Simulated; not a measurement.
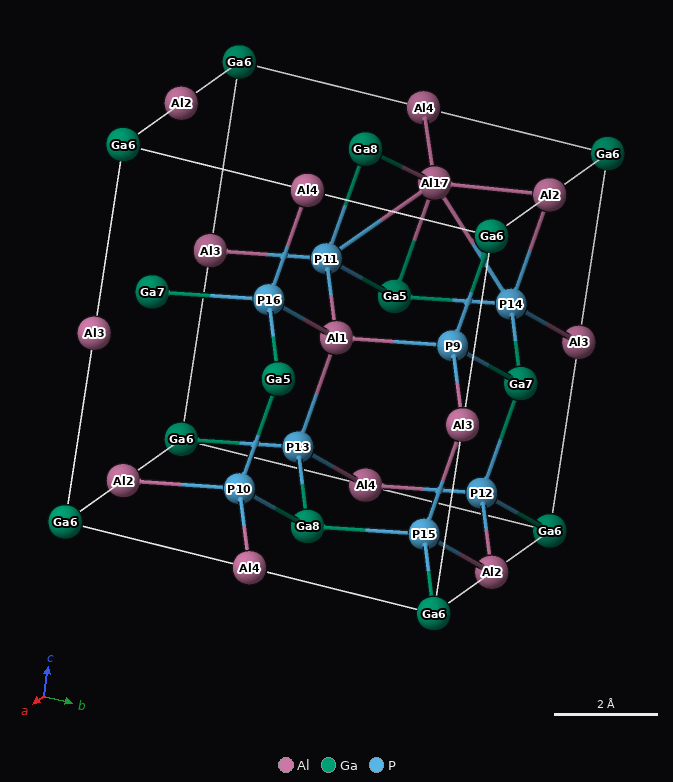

The starting structure (ball-and-stick view of the cell of the calculation, seen slightly off an axis; atoms are numbered from 1 in the order of the input). An atom can appear more than once, as a periodic image.

## Geometry relaxation of Al₅Ga₄P₈ (part 1 of 4)

System: Al₅Ga₄P₈ (defect cell, 17 atoms in the cell).
Method: DFT PBE, scalar-relativistic, plane waves, PAW, spin-polarised.

The structure derives from a Materials Project entry. It belongs to a series of runs on one base structure; here: Al interstitial, charge +0, atoms relaxed. Figures and captions count atoms from 1; the log counts them from 0 in places.

Input
```yaml
crystal:
  lattice:
    - [3.8960751457, 3.8960751457, 5.5019999399]
    - [3.8960751457, -3.8960751457, -5.5019999399]
    - [-3.8960751457, 3.8960751457, -5.5019999399]
  atoms:
    - { symbol: Al, position: [0.5, 0.5, 0.5] }
    - { symbol: Al, position: [0.5, 0.0, 0.0] }
    - { symbol: Al, position: [0.0, 0.0, 0.5] }
    - { symbol: Al, position: [0.0, 0.5, 0.0] }
    - { symbol: Ga, position: [0.0, 0.5, 0.5] }
    - { symbol: Ga, position: [0.0, 0.0, 0.0] }
    - { symbol: Ga, position: [0.5, 0.0, 0.5] }
    - { symbol: Ga, position: [0.5, 0.5, 0.0] }
    - { symbol: P, position: [0.75, 0.8744217232, 0.6244217232] }
    - { symbol: P, position: [0.75, 0.3744217232, 0.1244217232] }
    - { symbol: P, position: [0.25, 0.3744217232, 0.6244217232] }
    - { symbol: P, position: [0.25, 0.8744217232, 0.1244217232] }
    - { symbol: P, position: [0.25, 0.3755782768, 0.1255782768] }
    - { symbol: P, position: [0.25, 0.8755782768, 0.6255782768] }
    - { symbol: P, position: [0.75, 0.8755782768, 0.1255782768] }
    - { symbol: P, position: [0.75, 0.3755782768, 0.6255782768] }
    - { symbol: Al, position: [0.2603396955, 0.6296647477, 0.8892351396], spin: 1.0 }
basis:
  ecutwfc: 420
  xc_grid: 2
kpoints:
  mp_grid: { grid: [3, 3, 3], shift: [0.0, 0.0, 0.0] }
hamiltonian:
  xc: pbe
scf:
  occupations: { method: gaussian, width: 0.02 }
output:
  forces: true
  stress: false
  eigenvalues: true
  populations: true
  write_density: true
  write_potential: true
  elf: true
  volumetric_format: npy
magnetization:
  spin_polarized: true
relax:
  adjacent_minimum: "off"
  f_tol: 0.02
  max_steps: 60
```

Hardware: 4 threads of Arm Neoverse V1, 24 GiB of memory available, shared host.

Run as:
```bash
dft run input.yaml --threads 4 --pin off --max-ram 10240MiB --backend cpu --events-out ev --progress --plain --runs-dir out
```

What the program printed
```
Engine: dft, aarch64-unknown-linux-gnu
Pseudopotentials: kind: paw
Pseudopotential: Al, paw, valence charge 3, recommended cutoff 420 eV (normal), Al.paw
Pseudopotential: Ga, paw, valence charge 13, recommended cutoff 420 eV (normal), Ga.paw
Pseudopotential: P, paw, valence charge 5, recommended cutoff 420 eV (normal), P.paw
Functional definition: PBE
  parameter kappa = 0.804
  parameter beta = 0.06672455060314922
  exchange = pbe_x(kappa = kappa, mu = beta*pi^2/3)
  correlation = pbe_c(beta = beta)
Crystal: 17 atoms, lattice volume = 334.068 Å³
Basis set: ecut = 420 eV, 6463 PW (Γ), exchange–correlation on 108×108×108 points (8 copies of the dense FFT grid, shifted against one another)
Bands: 71, of which v1, the nominal top of the filled ones, is band 54 counted from 1 (53 counted from 0)
Symmetry: 1 space group operations
Space group: P1 (ITA 1), of the structure as read, at distance tolerance 6.9e-5 Å
Magnetic group: BNS 1.1 (UNI 1), of the structure as read, at distance tolerance 6.9e-5 Å
k-points: 14 of 27 (time reversal used)
Non-local potential: Al, projectors of the file, l = 0: 2, l = 1: 2, l = 2: 1
Non-local potential: Ga, projectors of the file, l = 0: 2, l = 1: 2, l = 2: 3, l = 3: 1
Non-local potential: P, projectors of the file, l = 0: 2, l = 1: 2, l = 2: 2
PAW form: soft (Blöchl's): semilocal exchange-correlation on the pseudo side does not see the compensation charge
PAW one-centre angular grid: Al, 110 points (default); XC on 64 Gauss nodes
PAW one-centre angular grid: Ga, 590 points (default); XC on 64 Gauss nodes
PAW one-centre angular grid: P, 110 points (default); XC on 64 Gauss nodes
Initial density: superposition of atomic densities (chi_scale 0.1, normalization cell)
Starting moments: Σ|m| = 1 μB on 1 of 17 sites
Initial wavefunctions: pseudopotential atomic-orbital guess
Functional: x = pbe(κ = 0.804, μ = 0.2195149727645171), c = pbe(β = 0.06672455060314922)
SCF iter   1: F=—  HF=-23871.289059 eV  |F-HF|=—  |Δ(HF+E_count)|=         —  Δρ=2.25e-2 (↑2.15e-2 ↓2.25e-2)  dr2=9.10e0  dr2_m=4.37e-2  M=0.037 μB ∫|m|=0.288 μB  β_m=0.30  ethr=3.10e-3  ⟨swp⟩=9.1  Hψ=9779  notcnv=0  defer=26
preconditioner: auto → Resta (q_TF=auto, 2.257 Å⁻¹)  ε∞=4.3  [insulator: Δε(μ)=0.065 eV  Ē_g=11.631 eV  σ=0.020 eV  W_gap=0.50  n_scr=58 (ndim 8)  ℏωp=21.0 eV  f_vac=0.000  D(μ)=2.11/eV (n_scr^D=8)  ε∞_Penn≈4.3]
spin=Collinear: Resta preconditioning applied to the charge; magnetization (m = ρ↑ − ρ↓) channel mixes plain (no charge-response kernel on spin).
SCF iter   2: F=—  HF=-23869.883409 eV  |F-HF|=—  |Δ(HF+E_count)|=    1.41e0  Δρ=1.61e-2 (↑1.55e-2 ↓1.61e-2)  dr2=4.10e0  dr2_m=2.44e-2  M=0.033 μB ∫|m|=0.218 μB  β_m=0.30  ethr=3.10e-3  ⟨swp⟩=3.0  Hψ=3245  notcnv=0  defer=330
SCF iter   3: F=—  HF=-23868.956325 eV  |F-HF|=—  |Δ(HF+E_count)|=   9.27e-1  Δρ=5.14e-3 (↑5.14e-3 ↓4.93e-3)  dr2=3.01e-1  dr2_m=1.36e-2  M=0.004 μB ∫|m|=0.177 μB  β_m=0.30  ethr=3.10e-3  ⟨swp⟩=3.4  Hψ=2953  notcnv=0  defer=330
SCF iter   4: F=—  HF=-23868.942654 eV  |F-HF|=—  |Δ(HF+E_count)|=   1.37e-2  Δρ=2.31e-3 (↑2.18e-3 ↓2.31e-3)  dr2=3.20e-2  dr2_m=7.70e-3  M=0.002 μB ∫|m|=0.137 μB  β_m=0.30  ethr=2.82e-4  ⟨swp⟩=3.1  Hψ=3876  notcnv=0  defer=313
SCF iter   5: F=—  HF=-23868.953620 eV  |F-HF|=—  |Δ(HF+E_count)|=   1.10e-2  Δρ=1.48e-3 (↑1.37e-3 ↓1.48e-3)  dr2=7.84e-3  dr2_m=4.41e-3  M=-0.000 μB ∫|m|=0.107 μB  β_m=0.30  ethr=2.99e-5  ⟨swp⟩=2.6  Hψ=3517  notcnv=0  defer=313
SCF iter   6: F=—  HF=-23868.961961 eV  |F-HF|=—  |Δ(HF+E_count)|=   8.34e-3  Δρ=1.04e-3 (↑9.53e-4 ↓1.04e-3)  dr2=2.46e-3  dr2_m=2.54e-3  M=-0.001 μB ∫|m|=0.083 μB  β_m=0.30  ethr=7.33e-6  ⟨swp⟩=2.0  Hψ=3430  notcnv=0  defer=313
SCF iter   7: F=—  HF=-23868.967042 eV  |F-HF|=—  |Δ(HF+E_count)|=   5.08e-3  Δρ=7.23e-4 (↑7.23e-4 ↓6.95e-4)  dr2=3.47e-4  dr2_m=1.47e-3  M=-0.002 μB ∫|m|=0.065 μB  β_m=0.30  ethr=2.30e-6  ⟨swp⟩=2.1  Hψ=2814  notcnv=0  defer=313
Mixer restart at iter 7: flushing history
spin-set hold released at iteration 7 (site moments contracting): the magnetisation degrees of freedom join the quasi-Newton model from the next iteration; the mixer history was flushed
SCF iter   8: F=—  HF=-23868.968972 eV  |F-HF|=—  |Δ(HF+E_count)|=   1.93e-3  Δρ=5.46e-4 (↑5.46e-4 ↓5.37e-4)  dr2=1.76e-4  dr2_m=8.60e-4  M=-0.002 μB ∫|m|=0.051 μB  β_m=0.65  ethr=3.25e-7  ⟨swp⟩=2.9  Hψ=2701  notcnv=0  defer=313
SCF iter   9: F=—  HF=-23868.971813 eV  |F-HF|=—  |Δ(HF+E_count)|=   2.84e-3  Δρ=4.81e-5 (↑4.81e-5 ↓4.28e-5)  dr2=1.16e-5  dr2_m=4.91e-6  M=-0.003 μB ∫|m|=0.007 μB  β_m=0.66  ethr=1.65e-7  ⟨swp⟩=3.6  Hψ=4180  notcnv=0  defer=313
SCF iter  10: F=—  HF=-23868.971833 eV  |F-HF|=—  |Δ(HF+E_count)|=   2.04e-5  Δρ=1.94e-5 (↑1.94e-5 ↓1.71e-5)  dr2=2.13e-6  dr2_m=6.32e-7  M=-0.002 μB ∫|m|=0.003 μB  β_m=0.70  ethr=9.35e-9  ⟨swp⟩=22.0  Hψ=21490  notcnv=0
SCF iter  11: F=—  HF=-23868.971836 eV  |F-HF|=—  |Δ(HF+E_count)|=   3.18e-6  Δρ=9.17e-6 (↑8.14e-6 ↓9.17e-6)  dr2=7.67e-7  dr2_m=9.89e-8  M=-0.002 μB ∫|m|=0.002 μB  β_m=0.73  ethr=1.99e-9  ⟨swp⟩=11.8  Hψ=14731  notcnv=0
SCF iter  12: F=-23868.971837 eV  HF=-23868.971837 eV  |F-HF|=1.26e-7  |Δ(HF+E_count)|=   1.05e-6  Δρ=2.67e-6 (↑1.92e-6 ↓2.67e-6)  dr2=6.44e-8  dr2_m=7.97e-9  M=-0.001 μB ∫|m|=0.002 μB  ethr=7.17e-10  ⟨swp⟩=11.0  Hψ=13696  notcnv=0
WARN: the starting moments were not kept: the SCF closed with an absolute magnetisation of 1.6e-3 μB, where they sum to 1 μB in size (1 site). That is at most 0.1 of that sum. Measured as dr2_m measures the in/out step, that magnetisation stands 5.4e-8 eV from none, at or under the dr2_threshold of 1.0e-5 eV: it is no larger than a step whose dr2_m would equal this threshold. The system may hold no moment; this SCF shows only that its start led to no more than that. To try another start: raise the starting moments (crystal.atoms[].spin, magnetization.per_species, magnetization.initial_magnetization, or on a non-collinear deck that types none of these the spinor_matrix: blocks that start its atoms; where the total moment is fixed, keep their sum and leave initial_magnetization as it is; typed ones take the place of any that the run laid by itself, positive ones on a crystal's lanthanoids without a Hubbard term where scf.initial_density.shell_occupations: [] is typed) or, if the notice of its spin-set hold's release reads "site moments contracting" or "site moments show no strong build", lengthen the hold (scf.mixing.spin_hold: { on: { confirm: 4 } }). Each may lead to a state that holds a moment. A second SCF, from the converged charge density, with the starting moments and any scf.initial_density.shell_occupations laid on it anew, would have followed, and was not run: the deck does not ask for one (magnetization.retry_lost_moments is false, the default). To let it run, set magnetization.retry_lost_moments: true and run the deck again, where that key's refused combinations let it; where memory then withholds it, that run's warning says so.
SCF 1 converged in 12 iterations: F = -23868.971837 eV  dr2 = 6.44e-8
  greatest PAW one-centre occupation: 0.994 electrons in one spin orbital (limit 2), on the Ga atom at site 7 (counted from 0), in its partial waves of l = 2
relax step   1: F+E_penalty+E_count = -23868.97183742 eV  Δ(F+E_penalty+E_count) = +0.000e0 eV  max|allowed force component| = 1.898e0 eV/Å  Δτ_max = 0.0000 Å  (12 SCF iters, dr2 threshold 1.00e-5 eV, accepted)
Initial density: handed on by an earlier stage of this run
Starting moments: Σ|m| = 1 μB on 1 of 17 sites; this step starts from the density that it was given
Initial wavefunctions: those handed on with the density
iter 1 solved again at ethr=7.62e-5 eV; its pass at ethr=3.10e-3 eV (dr2=8.16e-2 eV) is discarded
SCF iter   1: F=—  HF=-23869.441695 eV  |F-HF|=—  |Δ(HF+E_count)|=         —  Δρ=2.14e-3 (↑2.13e-3 ↓2.14e-3)  dr2=8.11e-2  dr2_m=3.21e-5  M=-0.001 μB ∫|m|=0.009 μB  β_m=0.30  ethr=7.62e-5  ⟨swp⟩=2.0  Hψ=7204  notcnv=0  defer=326
preconditioner: auto → Resta (q_TF=auto, 2.257 Å⁻¹)  ε∞=4.1  [insulator: Δε(μ)=0.085 eV  Ē_g=11.979 eV  σ=0.020 eV  W_gap=0.87  n_scr=58 (ndim 8)  ℏωp=21.0 eV  f_vac=0.000  D(μ)=4.31/eV (n_scr^D=14)  ε∞_Penn≈4.1]
spin=Collinear: Resta preconditioning applied to the charge; magnetization (m = ρ↑ − ρ↓) channel mixes plain (no charge-response kernel on spin).
SCF iter   2: F=—  HF=-23869.430337 eV  |F-HF|=—  |Δ(HF+E_count)|=   1.14e-2  Δρ=1.46e-3 (↑1.44e-3 ↓1.46e-3)  dr2=2.72e-2  dr2_m=1.85e-5  M=-0.001 μB ∫|m|=0.007 μB  β_m=0.52  ethr=7.58e-5  ⟨swp⟩=2.1  Hψ=2035  notcnv=0  defer=326
SCF iter   3: F=—  HF=-23869.425959 eV  |F-HF|=—  |Δ(HF+E_count)|=   4.38e-3  Δρ=3.76e-4 (↑3.73e-4 ↓3.76e-4)  dr2=1.67e-3  dr2_m=2.64e-6  M=-0.000 μB ∫|m|=0.003 μB  β_m=0.74  ethr=2.54e-5  ⟨swp⟩=2.8  Hψ=2553  notcnv=0  defer=326
SCF iter   4: F=—  HF=-23869.426019 eV  |F-HF|=—  |Δ(HF+E_count)|=   6.02e-5  Δρ=9.47e-5 (↑9.47e-5 ↓9.43e-5)  dr2=1.12e-4  dr2_m=1.33e-7  M=-0.000 μB ∫|m|=0.001 μB  β_m=0.64  ethr=1.56e-6  ⟨swp⟩=2.0  Hψ=3448  notcnv=0  defer=326
SCF iter   5: F=-23869.425961 eV  HF=-23869.425958 eV  |F-HF|=3.06e-6  |Δ(HF+E_count)|=   6.17e-5  Δρ=3.95e-5 (↑3.95e-5 ↓3.94e-5)  dr2=1.67e-5  dr2_m=4.59e-8  M=-0.000 μB ∫|m|=0.001 μB  ethr=9.35e-8  ⟨swp⟩=19.5  Hψ=18966  notcnv=0
the starting moments were not kept: the SCF closed with an absolute magnetisation of 6.0e-4 μB, where they sum to 1 μB in size (1 site). That is at most 0.1 of that sum. Measured as dr2_m measures the in/out step, that magnetisation stands 1.3e-8 eV from none, at or under the dr2_threshold of 1.0e-4 eV: it is no larger than a step whose dr2_m would equal this threshold.
SCF 2 converged in 5 iterations: F = -23869.425961 eV  dr2 = 1.67e-5
relax step   2: F+E_penalty+E_count = -23869.42596060 eV  Δ(F+E_penalty+E_count) = -4.541e-1 eV  max|allowed force component| = 5.624e-1 eV/Å  Δτ_max = 0.0964 Å  (5 SCF iters, dr2 threshold 1.00e-4 eV, accepted)
[... from here on the SCF iterations and repeated set-up lines of each step are left out, up to the last step ...]
SCF 3 converged in 6 iterations: F = -23869.466836 eV  dr2 = 6.83e-7
relax step   3: F+E_penalty+E_count = -23869.46683621 eV  Δ(F+E_penalty+E_count) = -4.088e-2 eV  max|allowed force component| = 1.758e-1 eV/Å  Δτ_max = 0.0521 Å  (6 SCF iters, dr2 threshold 1.98e-5 eV, accepted)
SCF 4 converged in 9 iterations: F = -23869.498343 eV  dr2 = 1.20e-9
relax step   4: F+E_penalty+E_count = -23869.49834345 eV  Δ(F+E_penalty+E_count) = -3.151e-2 eV  max|allowed force component| = 1.544e-1 eV/Å  Δτ_max = 0.0957 Å  (9 SCF iters, dr2 threshold 2.71e-6 eV, accepted)
SCF 5 converged in 11 iterations: F = -23869.550728 eV  dr2 = 1.81e-9
relax step   5: F+E_penalty+E_count = -23869.55072805 eV  Δ(F+E_penalty+E_count) = -5.238e-2 eV  max|allowed force component| = 2.745e-1 eV/Å  Δτ_max = 0.1951 Å  (11 SCF iters, dr2 threshold 2.33e-6 eV, accepted)
SCF 6 converged in 5 iterations: F = -23869.547828 eV  dr2 = 4.16e-5
relax step   6: F+E_penalty+E_count = -23869.54782823 eV  Δ(F+E_penalty+E_count) = +2.900e-3 eV  max|allowed force component| = 4.999e-1 eV/Å  Δτ_max = 0.1422 Å  (5 SCF iters, dr2 threshold 5.81e-5 eV, rejected (line search))
SCF 7 converged in 12 iterations: F = -23869.574097 eV  dr2 = 7.82e-11
relax step   7: F+E_penalty+E_count = -23869.57409737 eV  Δ(F+E_penalty+E_count) = -2.337e-2 eV  max|allowed force component| = 1.039e-1 eV/Å  Δτ_max = 0.0711 Å  (12 SCF iters, accepted)
SCF 8 converged in 8 iterations: F = -23869.581634 eV  dr2 = 3.48e-9
relax step   8: F+E_penalty+E_count = -23869.58163436 eV  Δ(F+E_penalty+E_count) = -7.537e-3 eV  max|allowed force component| = 5.798e-2 eV/Å  Δτ_max = 0.0716 Å  (8 SCF iters, dr2 threshold 1.55e-6 eV, accepted)
SCF 9 converged in 4 iterations: F = -23869.581743 eV  dr2 = 1.84e-8
relax step   9: F+E_penalty+E_count = -23869.58174283 eV  Δ(F+E_penalty+E_count) = -1.085e-4 eV  max|allowed force component| = 5.686e-2 eV/Å  Δτ_max = 0.0021 Å  (4 SCF iters, dr2 threshold 4.82e-7 eV, accepted)
SCF 10 converged in 6 iterations: F = -23869.582160 eV  dr2 = 7.60e-7
relax step  10: F+E_penalty+E_count = -23869.58215993 eV  Δ(F+E_penalty+E_count) = -4.171e-4 eV  max|allowed force component| = 3.744e-2 eV/Å  Δτ_max = 0.0239 Å  (6 SCF iters, dr2 threshold 1.01e-6 eV, accepted)
SCF 11 converged in 6 iterations: F = -23869.582547 eV  dr2 = 1.72e-7
relax step  11: F+E_penalty+E_count = -23869.58254750 eV  Δ(F+E_penalty+E_count) = -3.876e-4 eV  max|allowed force component| = 2.477e-2 eV/Å  Δτ_max = 0.0232 Å  (6 SCF iters, dr2 threshold 6.08e-7 eV, accepted)
SCF 12 converged in 7 iterations: F = -23869.582976 eV  dr2 = 3.42e-8
relax step  12: F+E_penalty+E_count = -23869.58297628 eV  Δ(F+E_penalty+E_count) = -4.288e-4 eV  max|allowed force component| = 4.189e-2 eV/Å  Δτ_max = 0.0248 Å  (7 SCF iters, accepted)
SCF 13 converged in 8 iterations: F = -23869.585954 eV  dr2 = 1.03e-9
relax step  13: F+E_penalty+E_count = -23869.58595436 eV  Δ(F+E_penalty+E_count) = -2.978e-3 eV  max|allowed force component| = 7.349e-2 eV/Å  Δτ_max = 0.0584 Å  (8 SCF iters, dr2 threshold 7.68e-7 eV, accepted)
SCF 14 converged in 9 iterations: F = -23869.597028 eV  dr2 = 1.32e-9
relax step  14: F+E_penalty+E_count = -23869.59702780 eV  Δ(F+E_penalty+E_count) = -1.107e-2 eV  max|allowed force component| = 4.762e-2 eV/Å  Δτ_max = 0.1290 Å  (9 SCF iters, dr2 threshold 5.40e-6 eV, accepted)
SCF 15 converged in 10 iterations: F = -23869.592271 eV  dr2 = 1.01e-9
relax step  15: F+E_penalty+E_count = -23869.59227144 eV  Δ(F+E_penalty+E_count) = +4.756e-3 eV  max|allowed force component| = 1.682e-1 eV/Å  Δτ_max = 0.1950 Å  (10 SCF iters, dr2 threshold 9.52e-7 eV, rejected (line search))
SCF 16 converged in 12 iterations: F = -23869.602331 eV  dr2 = 4.50e-11
relax step  16: F+E_penalty+E_count = -23869.60233124 eV  Δ(F+E_penalty+E_count) = -5.303e-3 eV  max|allowed force component| = 3.355e-2 eV/Å  Δτ_max = 0.0817 Å  (12 SCF iters, accepted)
SCF 17 converged in 10 iterations: F = -23869.598768 eV  dr2 = 5.73e-10
```

Run time: the PBE relaxation behind this (17 atoms in its input) took 15 min of wall time on 4 threads of Arm Neoverse V1. The machine was shared, and the program was a development build.
